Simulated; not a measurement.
Single-point calculation of C4H13GeN

C4H13GeN (GeH2Me(NMeEt)), computed with RKS r2SCAN0-d4/6-31G*.

The geometry was changed on purpose from one at this level: B3LYP-D4/def2-SVP. Figures and captions count atoms from 1; the log counts them from 0 in places.

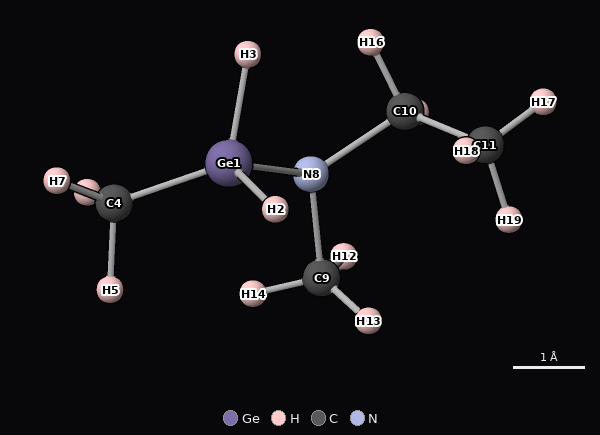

The structure (ball-and-stick view, seen at a tilt; atoms are numbered from 1 in the order of the input). Sticks mark near contacts. Bond lengths as drawn: C–C 1.50 Å, C–Ge 1.76 Å, C–H 1.00 to 1.25 Å, C–N 1.57 to 1.60 Å, Ge–H 1.57 to 1.67 Å and Ge–N 1.89 Å.

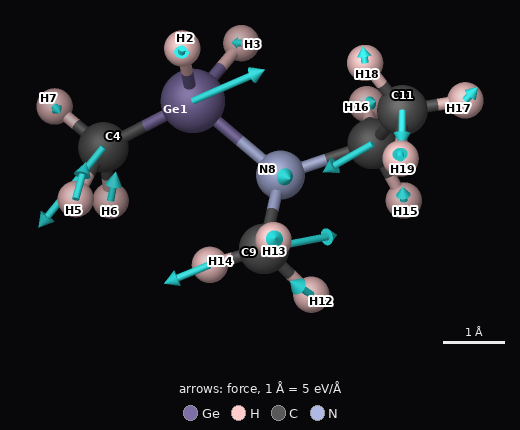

Forces on the atoms as teal arrows (ball-and-stick view, seen at a tilt; atoms are numbered from 1 in the order of the input). The largest act on C4 (8.63 eV/Å); C9 (8.55 eV/Å); Ge1 (6.87 eV/Å); C10 (5.03 eV/Å), among others. The geometry is not a stationary point of this energy.

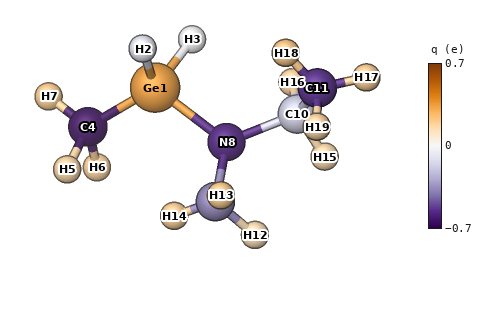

Mulliken charges, as the colour of each atom (ball-and-stick view, seen at a tilt; atoms are numbered from 1 in the order of the input). By element: Ge +0.36, H −0.06 to +0.22, C −0.66 to −0.18 and N −0.58 e.

The input that produced these results follows, with the program's output.

### The input
```yaml
crystal:
  periodic: [false, false, false]
  atoms:
    - {symbol: Ge, position_ang: [0.671163, 1.396114, 0.320552]}
    - {symbol: H, position_ang: [1.356819, 1.045579, 1.798923]}
    - {symbol: H, position_ang: [1.850625, 1.268184, -0.714518]}
    - {symbol: C, position_ang: [-0.334211, 2.843124, 0.297231]}
    - {symbol: H, position_ang: [-1.330346, 2.763235, 1.049793]}
    - {symbol: H, position_ang: [-1.097320, 2.957022, -0.596464]}
    - {symbol: H, position_ang: [0.185022, 3.816805, 0.431491]}
    - {symbol: N, position_ang: [-0.222777, -0.097789, -0.427809]}
    - {symbol: C, position_ang: [-1.548361, -0.468810, 0.322682]}
    - {symbol: C, position_ang: [0.597383, -1.351506, -1.000408]}
    - {symbol: C, position_ang: [1.128812, -2.286498, 0.041829]}
    - {symbol: H, position_ang: [-2.073235, -1.023833, -0.619693]}
    - {symbol: H, position_ang: [-1.460577, -1.036115, 1.178590]}
    - {symbol: H, position_ang: [-1.960420, 0.443010, 0.334696]}
    - {symbol: H, position_ang: [-0.169773, -1.769370, -1.725329]}
    - {symbol: H, position_ang: [1.292578, -0.767818, -1.643485]}
    - {symbol: H, position_ang: [1.520418, -3.108754, -0.504741]}
    - {symbol: H, position_ang: [1.729958, -1.785646, 0.751502]}
    - {symbol: H, position_ang: [0.277547, -2.752984, 0.659712]}
basis:
  gaussian: {orbitals: "6-31G*"}
hamiltonian: {xc: {name: r2SCAN0}, dispersion: d4}
scf: {omitted_lower_state_checks: [starts]}
output: {forces: true}
```

Launched with:
```bash
dft run in.yaml --threads 4 --pin off --events-out ev --progress --plain --max-ram 8704MiB
```

### The program's output
```
Functional definition: r2SCAN0
  name "r2SCAN0"
  cite "Bursch, Neugebauer, Ehlert & Grimme, J. Chem. Phys. 156, 134105 (2022) doi:10.1063/5.0086040"
  cite "Furness, Kaplan, Ning, Perdew & Sun, J. Phys. Chem. Lett. 11, 8208 (2020) doi:10.1021/acs.jpclett.0c02405"
  cite "Furness, Kaplan, Ning, Perdew & Sun, J. Phys. Chem. Lett. 11, 9248 (2020) doi:10.1021/acs.jpclett.0c03077"
  parent r2scan
  parameter a = 0.25
  parameter k0 = 0.174
  parameter k1 = 0.065
  parameter a1 = 4.9479
  exchange = (1 - a)*r2scan_x(k0 = k0, k1 = k1, a1 = a1) + a*exact_x
  correlation = r2scan_c
these checks for a lower state are left out or cut short: starts
1439 factors; integrals over basis functions are off by at most 6.1e-4 eV
mean field evaluation 1: about -62344.1972 eV, gradient 5.9e1 eV
mean field evaluation 2: about -62339.8415 eV, gradient 7.2e1 eV
mean field evaluation 4: about -62352.2176 eV, gradient 2.8e0 eV
mean field evaluation 8: about -62352.6053 eV, gradient 2.0e-1 eV
mean field evaluation 16: about -62352.6054 eV, gradient 9.5e-5 eV
mean field -62352.60541651 eV, -2291.4159849430 hartree, gradient 3.6e-5 eV, S^2 0.000000; 0 other end points of the search recorded, 0 dependent functions left out
the calculation of the forces begins
reference -62352.60542532 eV, -2291.4159852664 hartree; 38, 38 occupied and 98, 98 virtual orbitals, 1439 factors
Total energy: -62352.73804129 eV, -2291.4208588137 hartree
Atom 0 at     0.671163     1.396114     0.320552 Å, force     3.586384    -5.863742    -0.127800 eV/Å
Atom 1 at     1.356819     1.045579     1.798923 Å, force    -0.715964     0.566293    -1.158810 eV/Å
Atom 2 at     1.850625     1.268184    -0.714518 Å, force    -0.126048     0.701692     0.445960 eV/Å
Atom 3 at    -0.334211     2.843124     0.297231 Å, force    -7.503471     4.252607     0.128295 eV/Å
Atom 4 at    -1.330346     2.763235     1.049793 Å, force     3.280422     0.295861    -0.997889 eV/Å
Atom 5 at    -1.097320     2.957022    -0.596464 Å, force     2.391670    -0.346100     0.860183 eV/Å
Atom 6 at     0.185022     3.816805     0.431491 Å, force    -0.513758    -0.715793     0.135151 eV/Å
Atom 7 at    -0.222777    -0.097789    -0.427809 Å, force    -0.327786    -1.670396     1.384007 eV/Å
Atom 8 at    -1.548361    -0.468810     0.322682 Å, force     2.909079    -2.467535    -7.648590 eV/Å
Atom 9 at     0.597383    -1.351506    -1.000408 Å, force    -3.001347     4.031330    -0.145521 eV/Å
Atom 10 at     1.128812    -2.286498     0.041829 Å, force    -3.046195    -0.678800     0.022983 eV/Å
Atom 11 at    -2.073235    -1.023833    -0.619693 Å, force     0.540325     0.739106     2.899195 eV/Å
Atom 12 at    -1.460577    -1.036115     1.178590 Å, force     0.022647    -1.153697     2.017767 eV/Å
Atom 13 at    -1.960420     0.443010     0.334696 Å, force    -2.289476     3.258711     1.076421 eV/Å
Atom 14 at    -0.169773    -1.769370    -1.725329 Å, force     0.999610    -0.131142     0.995475 eV/Å
Atom 15 at     1.292578    -0.767818    -1.643485 Å, force     0.296408    -1.058360     0.601010 eV/Å
Atom 16 at     1.520418    -3.108754    -0.504741 Å, force     1.262262    -0.886046     0.032308 eV/Å
Atom 17 at     1.729958    -1.785646     0.751502 Å, force     1.289072     0.296366     0.474841 eV/Å
Atom 18 at     0.277547    -2.752984     0.659712 Å, force     0.946163     0.829647    -0.994985 eV/Å
Dipole moment:    -0.189473     0.102353     0.076997 e Å
Checks for a lower state left out: starts
```

### Results in brief

| quantity | value |
| --- | --- |
| outcome | converged |
| total energy | −62352.7380 eV |
| mean-field energy | −62352.6054 eV |
| dispersion energy | −0.1326 eV |
| SCF solution under orbital rotations | stable |
| largest force (length of the vector) | 8.626 eV/Å |
| dipole moment | 1.10 D |
| hardware | 4 threads of Arm Neoverse V2, 23 GiB of memory available, shared host |
| wall time | 6 s (CPU time 20 s) |
| peak memory | 0.43 GiB |
